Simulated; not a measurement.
# GeH9NSi2: one molecule under many settings, part 2 of 2

Gaussian basis; the settings change from run to run. Earlier steps stand in the parts before.

**7. revPBE/aug-cc-pVTZ**

Options: charge +1, multiplicity 2, finite nuclei, a point charge of -1.00 e beside it, D4 dispersion, the search for lower states set to light.

The input, in.yaml:

```yaml
crystal:
  periodic: [false, false, false]
  atoms:
    - {symbol: Si, position_ang: [-0.721186, 1.366435, -0.848539]}
    - {symbol: N, position_ang: [0.026055, 0.075082, 0.023080]}
    - {symbol: Si, position_ang: [0.523720, 0.181022, 1.674345]}
    - {symbol: Ge, position_ang: [0.208921, -1.564336, -0.831260]}
    - {symbol: H, position_ang: [-2.179020, 1.138574, -1.052916]}
    - {symbol: H, position_ang: [-0.537377, 2.627317, -0.083940]}
    - {symbol: H, position_ang: [-0.102596, 1.503000, -2.196081]}
    - {symbol: H, position_ang: [-0.527554, -0.287347, 2.620638]}
    - {symbol: H, position_ang: [1.718132, -0.686862, 1.870895]}
    - {symbol: H, position_ang: [0.863761, 1.587946, 2.008063]}
    - {symbol: H, position_ang: [-0.762525, -1.565695, -2.022070]}
    - {symbol: H, position_ang: [-0.147561, -2.675720, 0.169185]}
    - {symbol: H, position_ang: [1.657732, -1.734215, -1.316399]}
basis:
  gaussian: {orbitals: aug-cc-pVTZ, nuclear_model: gaussian, point_charges: [{charge: -1.00, position_ang: [4.755, 0.215, 0.672]}]}
total_charge: 1
magnetization: {spin_polarized: true, initial_magnetization: 1}
hamiltonian: {xc: {name: revPBE}, dispersion: d4}
scf: {lower_state_search: light}
output: {forces: true}
```

On the command line:

```
$ dft run in.yaml --threads 4 --pin off --events-out ev --progress --plain --max-ram 10444MiB
```

Standard output, cut to the lines that bear on the results:

```text
Functional definition: revPBE
  name "revPBE"
  cite "Zhang & Yang, Phys. Rev. Lett. 80, 890 (1998) doi:10.1103/PhysRevLett.80.890"
  cite "Perdew, Burke & Ernzerhof, Phys. Rev. Lett. 77, 3865 (1996) doi:10.1103/PhysRevLett.77.3865"
[...]
1884 factors; their error is unknown
[...]
mean field -73898.70985795 eV, -2715.7274969352 hartree, gradient 5.6e-5 eV, S^2 0.753898; 4 other end points of the search recorded, 0 dependent functions left out
[...]
reference -73898.70994076 eV, -2715.7274999783 hartree; 38, 37 occupied and 374, 375 virtual orbitals, 1884 factors
Total energy: -73899.52175139 eV, -2715.7573334688 hartree
Atom 0 at    -0.721186     1.366435    -0.848539 Å, force    -0.298705     2.047987    -0.755663 eV/Å
Atom 1 at     0.026055     0.075082     0.023080 Å, force    -0.406586    -0.581993    -0.119015 eV/Å
[...]
Atom 3 at     0.208921    -1.564336    -0.831260 Å, force     0.242436    -1.558011    -0.882000 eV/Å
Atom 4 at    -2.179020     1.138574    -1.052916 Å, force    -0.212625    -0.388925     0.075874 eV/Å
Atom 5 at    -0.537377     2.627317    -0.083940 Å, force     0.002458    -0.017133     0.128549 eV/Å
Atom 6 at    -0.102596     1.503000    -2.196081 Å, force     0.124664    -0.232804    -0.153818 eV/Å
Atom 7 at    -0.527554    -0.287347     2.620638 Å, force    -0.533647    -0.219524    -0.073649 eV/Å
Atom 8 at     1.718132    -0.686862     1.870895 Å, force     0.081215    -0.313592    -0.146146 eV/Å
Atom 9 at     0.863761     1.587946     2.008063 Å, force    -0.219002     0.160381    -0.104016 eV/Å
Atom 10 at    -0.762525    -1.565695    -2.022070 Å, force    -0.114833     0.200784    -0.040960 eV/Å
Atom 11 at    -0.147561    -2.675720     0.169185 Å, force    -0.011650     0.084448     0.245087 eV/Å
Atom 12 at     1.657732    -1.734215    -1.316399 Å, force     0.203470     0.203568     0.077411 eV/Å
Dipole moment:     0.369233     0.193588     0.284851 e Å
```

Wall time 26 s (4 threads of Arm Neoverse V1, shared host); peak memory 1.6 GiB.

Largest force 2.602 eV/Å, ⟨S²⟩ 0.754.

**8. wB97/def2-TZVPD**

Options: atoms shaken by 0.03 Å.

The input, in.yaml:

```yaml
crystal:
  periodic: [false, false, false]
  atoms:
    - {symbol: Si, position_ang: [-0.727359, 1.350362, -0.839371]}
    - {symbol: N, position_ang: [0.055245, 0.076687, 0.008751]}
    - {symbol: Si, position_ang: [0.523453, 0.193537, 1.665988]}
    - {symbol: Ge, position_ang: [0.173322, -1.614113, -0.762206]}
    - {symbol: H, position_ang: [-2.173355, 1.092556, -1.026153]}
    - {symbol: H, position_ang: [-0.523736, 2.601495, -0.094203]}
    - {symbol: H, position_ang: [-0.092027, 1.470749, -2.284055]}
    - {symbol: H, position_ang: [-0.538934, -0.341615, 2.591680]}
    - {symbol: H, position_ang: [1.725787, -0.714848, 1.890177]}
    - {symbol: H, position_ang: [0.885432, 1.619322, 2.033360]}
    - {symbol: H, position_ang: [-0.802908, -1.606889, -2.001758]}
    - {symbol: H, position_ang: [-0.113353, -2.718343, 0.118670]}
    - {symbol: H, position_ang: [1.678035, -1.694242, -1.361208]}
basis:
  gaussian: {orbitals: def2-TZVPD}
hamiltonian: {xc: {name: wB97}}
```

Launched as before.

Standard output, cut to the lines that bear on the results:

```text
Functional definition: wB97
  name "wB97"
  cite "Chai & Head-Gordon, J. Chem. Phys. 128, 084106 (2008) doi:10.1063/1.2834918"
  cite "Becke, J. Chem. Phys. 107, 8554 (1997) doi:10.1063/1.475007"
[...]
  # The coefficients of nought are those of the uniform gas.
[...]
      + integral(e_c_pw_opposite_spin*poly(b97_u_opposite, 1, cos1, cos2, cos3, cos4))
1561 factors; their error is unknown
766 factors; integrals over basis functions are off by at most 9.4e-6 eV
[...]
mean field -73915.51311223 eV, -2716.3450051404 hartree, gradient 3.4e-5 eV, S^2 0.000000; 0 other end points of the search recorded, 0 dependent functions left out
reference -73915.51309754 eV, -2716.3450046003 hartree; 38, 38 occupied and 220, 220 virtual orbitals, 1561 factors
Total energy: -73915.51309754 eV, -2716.3450046003 hartree
```

Wall time 10 s (4 threads of Arm Neoverse V1, shared host); peak memory 0.79 GiB.

**9. HF/aug-cc-pVDZ**

Set apart from the defaults: density fitting with def2-universal-jkfit, finite nuclei, a point charge of 1.00 e beside it, the search for lower states set to off.

The input, in.yaml:

```yaml
crystal:
  periodic: [false, false, false]
  atoms:
    - {symbol: Si, position_ang: [-0.721186, 1.366435, -0.848539]}
    - {symbol: N, position_ang: [0.026055, 0.075082, 0.023080]}
    - {symbol: Si, position_ang: [0.523720, 0.181022, 1.674345]}
    - {symbol: Ge, position_ang: [0.208921, -1.564336, -0.831260]}
    - {symbol: H, position_ang: [-2.179020, 1.138574, -1.052916]}
    - {symbol: H, position_ang: [-0.537377, 2.627317, -0.083940]}
    - {symbol: H, position_ang: [-0.102596, 1.503000, -2.196081]}
    - {symbol: H, position_ang: [-0.527554, -0.287347, 2.620638]}
    - {symbol: H, position_ang: [1.718132, -0.686862, 1.870895]}
    - {symbol: H, position_ang: [0.863761, 1.587946, 2.008063]}
    - {symbol: H, position_ang: [-0.762525, -1.565695, -2.022070]}
    - {symbol: H, position_ang: [-0.147561, -2.675720, 0.169185]}
    - {symbol: H, position_ang: [1.657732, -1.734215, -1.316399]}
basis:
  gaussian: {orbitals: aug-cc-pVDZ, fitting: {mean_field: def2-universal-jkfit}, nuclear_model: gaussian, point_charges: [{charge: 1.00, position_ang: [5.808, -0.684, 0.315]}]}
hamiltonian: {xc: {name: HF}}
scf: {lower_state_search: off}
output: {forces: true}
```

Launched as before.

Standard output, cut to the lines that bear on the results:

```text
Functional definition: HF
  name "HF"
  cite "Fock, Z. Phys. 61, 126 (1930) doi:10.1007/BF01340294"
  parent pbe
[...]
761 factors; integrals over basis functions are off by at most 3.4e-1 eV
[...]
mean field -73822.28124744 eV, -2712.9187973040 hartree, gradient 1.7e-6 eV, S^2 0.000000; 0 other end points of the search recorded, 0 dependent functions left out
[...]
reference -73822.28124744 eV, -2712.9187973040 hartree; 38, 38 occupied and 156, 156 virtual orbitals, 761 factors
Total energy: -73822.28124744 eV, -2712.9187973040 hartree
Atom 0 at    -0.721186     1.366435    -0.848539 Å, force    -0.619908     0.847190    -0.477499 eV/Å
Atom 1 at     0.026055     0.075082     0.023080 Å, force     0.448367    -0.630115    -0.076457 eV/Å
Atom 2 at     0.523720     0.181022     1.674345 Å, force    -0.324804     0.259795     0.657014 eV/Å
[...]
Atom 5 at    -0.537377     2.627317    -0.083940 Å, force     0.030580    -0.014645    -0.020021 eV/Å
Atom 6 at    -0.102596     1.503000    -2.196081 Å, force     0.060070    -0.023603     0.016865 eV/Å
Atom 7 at    -0.527554    -0.287347     2.620638 Å, force     0.122344    -0.031761    -0.019622 eV/Å
Atom 8 at     1.718132    -0.686862     1.870895 Å, force     0.219011    -0.068386     0.000335 eV/Å
Atom 9 at     0.863761     1.587946     2.008063 Å, force     0.128535    -0.045393     0.027109 eV/Å
Atom 10 at    -0.762525    -1.565695    -2.022070 Å, force     0.147840    -0.045201     0.031851 eV/Å
Atom 11 at    -0.147561    -2.675720     0.169185 Å, force     0.111718     0.012098    -0.048262 eV/Å
Atom 12 at     1.657732    -1.734215    -1.316399 Å, force     0.145606    -0.014441    -0.004781 eV/Å
Dipole moment:    -0.302026    -0.091559    -0.093557 e Å
Checks for a lower state left out: stability, starts, cluster_reference, orbital_swaps, neighbouring_geometries, increment
```

It took 1.1 s on 4 threads of Arm Neoverse V1, shared host.

Largest force 1.153 eV/Å, dipole 1.58 D.

**10. wB97X/ANO-RCC-VTZP**

Options: charge +1, multiplicity 2, atoms shaken by 0.15 Å.

The input, in.yaml:

```yaml
crystal:
  periodic: [false, false, false]
  atoms:
    - {symbol: Si, position_ang: [-0.713162, 1.336109, -0.799974]}
    - {symbol: N, position_ang: [0.010909, 0.332406, 0.148985]}
    - {symbol: Si, position_ang: [0.556294, 0.056802, 1.710481]}
    - {symbol: Ge, position_ang: [0.098113, -1.378766, -0.961971]}
    - {symbol: H, position_ang: [-2.308691, 1.221728, -0.961830]}
    - {symbol: H, position_ang: [-0.428028, 2.563773, -0.185437]}
    - {symbol: H, position_ang: [0.150157, 1.463808, -2.082393]}
    - {symbol: H, position_ang: [-0.548979, -0.337693, 2.674075]}
    - {symbol: H, position_ang: [1.761952, -0.637293, 1.901407]}
    - {symbol: H, position_ang: [1.101230, 1.567821, 1.903876]}
    - {symbol: H, position_ang: [-0.652179, -1.415951, -2.038079]}
    - {symbol: H, position_ang: [-0.109791, -2.721532, 0.242698]}
    - {symbol: H, position_ang: [1.800872, -1.670926, -1.636261]}
basis:
  gaussian: {orbitals: ANO-RCC-VTZP}
total_charge: 1
magnetization: {spin_polarized: true, initial_magnetization: 1}
hamiltonian: {xc: {name: wB97X}}
output: {forces: true}
```

The command is unchanged.

Standard output, cut to the lines that bear on the results:

```text
Functional definition: wB97X
  name "wB97X"
  cite "Chai & Head-Gordon, J. Chem. Phys. 128, 084106 (2008) doi:10.1063/1.2834918"
  cite "Becke, J. Chem. Phys. 107, 8554 (1997) doi:10.1063/1.475007"
[...]
  # The coefficients of nought are those of the uniform gas.
[...]
      + exact_x_lr(omega)
[...]
      + integral(e_c_pw_opposite_spin*poly(b97_u_opposite, 1, cos1, cos2, cos3, cos4))
1935 factors; their error is unknown
545 factors; integrals over basis functions are off by at most 1.6e-5 eV
[...]
mean field -74528.32242214 eV, -2738.8653319023 hartree, gradient 3.8e-5 eV, S^2 0.760794; 2 other end points of the search recorded, 0 dependent functions left out
[...]
reference -74528.32236774 eV, -2738.8653299032 hartree; 38, 37 occupied and 229, 230 virtual orbitals, 1935 factors
Total energy: -74528.32236774 eV, -2738.8653299032 hartree
Relativity: scalar
[...]
Atom 3 at     0.098113    -1.378766    -0.961971 Å, force     6.832019    -3.499178     5.384650 eV/Å
Atom 4 at    -2.308691     1.221728    -0.961830 Å, force     1.692804    -0.451151     0.094105 eV/Å
Atom 5 at    -0.428028     2.563773    -0.185437 Å, force    -0.149637     1.700722     0.747923 eV/Å
Atom 6 at     0.150157     1.463808    -2.082393 Å, force    -0.928697    -0.737655     0.493928 eV/Å
Atom 7 at    -0.548979    -0.337693     2.674075 Å, force     0.278788     0.232851    -0.695835 eV/Å
Atom 8 at     1.761952    -0.637293     1.901407 Å, force     0.959163    -1.471036    -0.320082 eV/Å
Atom 9 at     1.101230     1.567821     1.903876 Å, force    -0.857780    -1.434336     0.118737 eV/Å
Atom 10 at    -0.652179    -1.415951    -2.038079 Å, force    -3.849626     0.441543    -4.402534 eV/Å
Atom 11 at    -0.109791    -2.721532     0.242698 Å, force     0.124249     2.443008    -1.783180 eV/Å
Atom 12 at     1.800872    -1.670926    -1.636261 Å, force    -2.664646     0.866993     1.392414 eV/Å
Dipole moment:    -0.229400    -0.034949     0.092302 e Å
```

It took 2 min on 4 threads of Arm Neoverse V1, shared host; peak memory 2.9 GiB.

Largest force 9.376 eV/Å, ⟨S²⟩ 0.761.

**11. All runs side by side**

| level | charge | multiplicity | geometry | functions | energy (eV) | time |
| --- | --- | --- | --- | --- | --- | --- |
| SPW92/def2-TZVP | 0 | 1 | relaxed, point charge | 207 | -73748.778 | 0.9 s |
| B3LYP/cc-pVTZ-DK | 0 | 1 | relaxed, point charge | 267 | -74543.133 | 4.4 s |
| wB97M-V/cc-pVTZ | 0 | 1 | shaken | 267 | -73907.673 | 14 s |
| r2SCANh/cc-pVTZ-DK | 0 | 1 | relaxed | 267 | -74536.289 | 41 s |
| wB97X-V/6-31G | 0 | 3 | relaxed | 82 | -73883.663 | 51 s |
| revPBE/aug-cc-pVTZ | 1 | 2 | relaxed, point charge | 412 | -73899.522 | 26 s |
| wB97/def2-TZVPD | 0 | 1 | shaken | 258 | -73915.513 | 10 s |
| HF/aug-cc-pVDZ | 0 | 1 | relaxed, point charge | 194 | -73822.281 | 1.1 s |
| wB97X/ANO-RCC-VTZP | 1 | 2 | shaken | 267 | -74528.322 | 2 min |

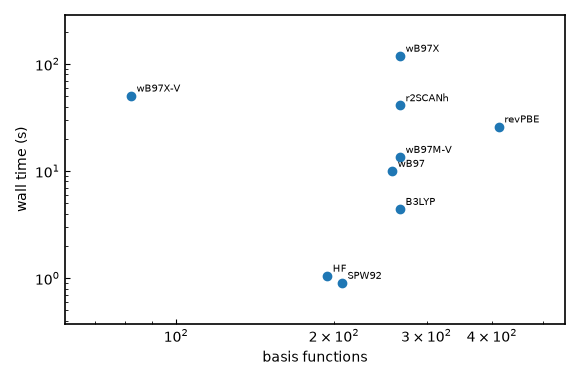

Wall time against the number of basis functions (shared host).

**12. Summary of results**

The summary covers parts 1 to 2.

| quantity | value |
| --- | --- |
| runs | 9 |
| quickest | SPW92/def2-TZVP, 0.9 s |
| slowest | wB97X/ANO-RCC-VTZP, 2 min |

What this shows: The runs differ in state or geometry as well as level, so their energies can't be set against each other. Run time spans a factor of 132, from SPW92/def2-TZVP to wB97X/ANO-RCC-VTZP. The jobs differ in tasks and options as well as level. At the PBE0-D4/def2-TZVP geometry and in the same state, runs without warnings or point charges leave forces up to 0.24 eV/Å (r2SCANh/cc-pVTZ-DK).
